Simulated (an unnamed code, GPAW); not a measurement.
# Cost against accuracy in the optics of SrCoS3 (model structure), part 2 of 2

How far do the settings move the optical read-outs of SrCoS3 (model structure)? The cell was made here by substitution or stacking, whether or not such a phase is known. It was built so: All O replaced by S in the Pm-3m structure of SrCoO3. The cell is first relaxed with the unnamed code.

GPAW 26.7.0; DFT, LDA, plane-wave PAW (GPAW data sets), scalar-relativistic, RPA, optical limit.

So far. Step 3 (Ground state): There are states at the Fermi level within the smearing, so the occupations stay smeared and the carriers get a Drude term.

### Step 7. Local-field cutoff, 15 eV (continued)

The Im ε has structure finer than the step of the table below, so its rows give means over 2 eV, whole bins alone (the curve runs from 0.305 to 19.3 eV). Peaks (eV: height): base run 5.4: 6.32, 9.1: 4.58; local-field cutoff, 15 eV 5.4: 7.44, 9.0: 5.58.

The runs together. The Im ε by photon energy; means over each step:

| photon energy (eV) | base run | local-field cutoff, 15 eV |
| --- | --- | --- |
| 2 | 8.36 | 8.19 |
| 4 | 3.30 | 3.64 |
| 6 | 4.72 | 5.38 |
| 8 | 3.32 | 3.97 |
| 10 | 3.71 | 4.39 |
| 12 | 2.13 | 2.43 |
| 14 | 1.18 | 1.22 |
| 16 | 1.08 | 1.04 |
| 18 | 0.927 | 1.03 |

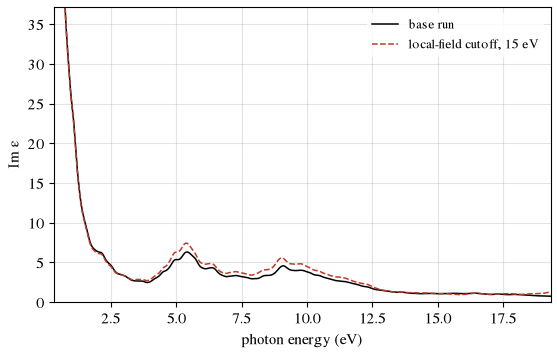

Im ε against photon energy.

### Step 8. Coarser mesh, 4×4×4

A change of the response mesh tests the sum over the zone.

This step: DFT, LDA, plane-wave PAW (GPAW data sets), scalar-relativistic, bands at fixed density (GPAW 26.7.0).

nscf.py

```python
from ase.dft.bandgap import bandgap
from gpaw import GPAW, FermiDirac

calc = GPAW('gs.gpw').fixed_density(kpts={'size': (4, 4, 4), 'gamma': True}, nbands=56, convergence={'bands': 50},
                                    occupations=FermiDirac(0.05), txt='nscf.txt')
print('gap (eV)', bandgap(calc, output=None)[0])
print('direct gap (eV)', bandgap(calc, direct=True, output=None)[0])
print('top band over the Fermi level (eV)', min(calc.get_eigenvalues(kpt=k)[49] for k in range(len(calc.get_ibz_k_points()))) - calc.get_fermi_level())
calc.write('full.gpw', mode='all')
```

Started as:

```sh
OMP_NUM_THREADS=1 python nscf.py
```

Numbers of over 12 decimals in the logs are rounded to 6 here.

Log:

```text
Diagonalizing LCAO Hamiltonian
Converting LCAO to pw mode
convergence criteria:
- Maximum integral of absolute [eigenst]ate change: 4e-08 eV^2 / valence electron
maximum number of iterations: 150

SCF iterations
|iter     |      energy | eigst |  dens |  magmom |
|iter:   1||             | +3.30 |       |  +1.6357|
|iter:   2||             | +2.14 |       |  +1.6357|
|iter:   3||             | +1.21 |       |  +1.6357|
[...]
|iter:  18||             | -7.14 |       |  +1.6357|
|iter:  19||             | -7.32 |       |  +1.6357|
|iter:  20||             | -7.53c|       |  +1.6357|
SCF steps: 20
  __  _  _
 | _ |_)|_||  |
 |__||  | ||/\| - 26.7.0

Versions:
  Python: 3.12.14
  ASE:    3.29.0
  Numpy:  2.5.5
  Scipy:  1.18.1
  Libxc:  7.0.0

Input parameters:
  mode=PW(ecut=450.000000),
  convergence={'bands': 50},
  gpts=array([24, 24, 24]),
  kpts=MonkhorstPack(size=(4, 4, 4), gamma=True),
  maxiter=150,
  nbands=56,
  occupations=Occupations(name='fermi-dirac', width=0.05, fixmagmom=False),
  parallel={},
  xc=XC(name='LDA')

--- standard output ---
gap (eV) 0.0
direct gap (eV) 0.0
top band over the Fermi level (eV) 19.356952
```

### Step 9. Dielectric function on the coarser mesh, 4×4×4

The spectrum is a sum over the zone, so the mesh is the first thing to converge.

This step: DFT, LDA, plane-wave PAW (GPAW data sets), scalar-relativistic, RPA, optical limit (GPAW 26.7.0).

df.py

```python
from gpaw.response.df import DielectricFunction

df = DielectricFunction('full.gpw', frequencies={'type': 'nonlinear', 'domega0': 0.03, 'omega2': 8},
                        ecut=80,
                        eta=0.15,
                        nbands=50,
                        rate=0.03,
                        txt='df.txt')
for direction in ['x']:
    df.get_dielectric_function(xc='RPA', direction=direction, filename=f'df_{direction}.csv')
```

Started as:

```sh
OMP_NUM_THREADS=1 python df.py
```

Log:

```text
Using integrator: PointIntegrator
NonLinearFrequencyDescriptor(from 0.000 to 55.685 eV, 479 points)
Nonperiodic BCs:  [False False False]
Using integrator: PointIntegrator
NonLinearFrequencyDescriptor(from 0.000 to 55.685 eV, 479 points)
Nonperiodic BCs:  [False False False]
Using integrator: PointIntegrator

Calculating chi0 body with:
    Ground state adapter containing:
    Number of spins: 2
    Number of kpoints: 64
    Number of irreducible kpoints: 10
    Number of completely occupied states: 13
    Number of partially occupied states: 21

[...]
Integral kind: spectral function wings

Calculating drude chi0 with:
    Number of frequency points:479
    Plasma frequency decay rate: 0.03 eV

    Ground state adapter containing:
    Number of spins: 2
    Number of kpoints: 64
    Number of irreducible kpoints: 10
    Number of completely occupied states: 13
    Number of partially occupied states: 21

Symmetries of q_c:
    Direct symmetries (Uq -> q): 48
    Indirect symmetries (TUq -> q): 0
In total 48 allowed symmetries.

10 groups of equivalent kpoints. 84.375% reduction.

Integral kind: intraband
Plasma frequency:
[[0.87-0.j 0.  +0.j 0.  +0.j]
 [0.  +0.j 0.87-0.j 0.  +0.j]
 [0.  +0.j 0.  +0.j 0.87-0.j]]
```

The sum runs over mesh points 0.35 Å⁻¹ apart with no interpolation, so peaks are partly noise of the mesh, and the Drude plasma energy, a sum over the Fermi surface, isn't converged.

The Im ε has structure finer than the step of the table below, so its rows give means over 1 eV, whole bins alone (the curve runs from 0.305 to 19.3 eV). Peaks (eV: height): base run 5.4: 6.32, 9.1: 4.58; dielectric function on the coarser mesh, 4×4×4 2.2: 6.43, 5.2: 6.52, 5.6: 6.14, 6.5: 5.51, 8.5: 4.31.

The runs together. Table of Im ε by photon energy; means over each step:

| photon energy (eV) | base run | dielectric function on the coarser mesh, 4×4×4 |
| --- | --- | --- |
| 1 | 29.2 | 22.2 |
| 2 | 6.62 | 5.95 |
| 3 | 3.35 | 3.41 |
| 4 | 2.86 | 2.23 |
| 5 | 5.19 | 4.98 |
| 6 | 4.77 | 4.77 |
| 7 | 3.39 | 3.42 |
| 8 | 3.12 | 3.42 |
| 9 | 4.01 | 3.99 |
| 10 | 3.75 | 3.66 |
| 11 | 2.86 | 3.32 |
| 12 | 2.15 | 2.06 |
| 13 | 1.43 | 1.40 |
| 14 | 1.15 | 1.12 |
| 15 | 1.09 | 1.10 |
| 16 | 1.10 | 1.12 |
| 17 | 1.02 | 1.06 |
| 18 | 0.944 | 1.02 |

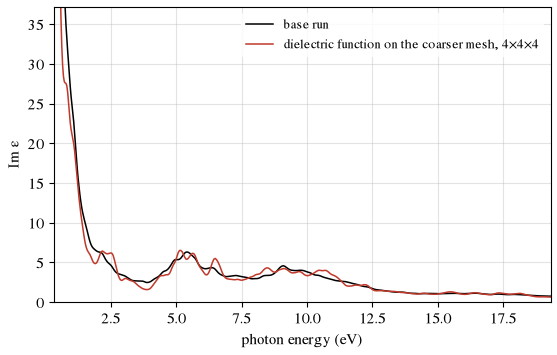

Im ε, plotted against photon energy.

### Step 10. Results

In words: The carriers' damping of 0.03 eV is typed, not computed; it shapes the response at the lowest energies. The magnetic state comes from one start and need not be the lowest. The curves end at 19 eV, about where the summed bands run out. In this version of GPAW the matrix elements of the optical limit are incomplete, which can lower ε − 1 by up to a tenth where first-row anions or d states rule, and shift it by more in d metals. GPAW's carrier term has the form −ωp²/(ω + i·rate)², which damps like twice the rate and fails at low energy, so the curves leave the lowest energies out. In the base run the sum runs over mesh points 0.18 Å⁻¹ apart with no interpolation, so peaks are partly noise of the mesh, and the Drude plasma energy, a sum over the Fermi surface, isn't converged.

[Machine, clock and banner lines and Python warnings are left out of the logs.]

[Logs are printed without paths, hosts, clocks, repeated set-up lines and the standing remarks that a program may print on its own settings, such as how far it seeks lower states.]

[Hosts, paths, dates, database ids (printed as entryN), source tags and the programs' standing remarks are cut or masked in the printed files.]
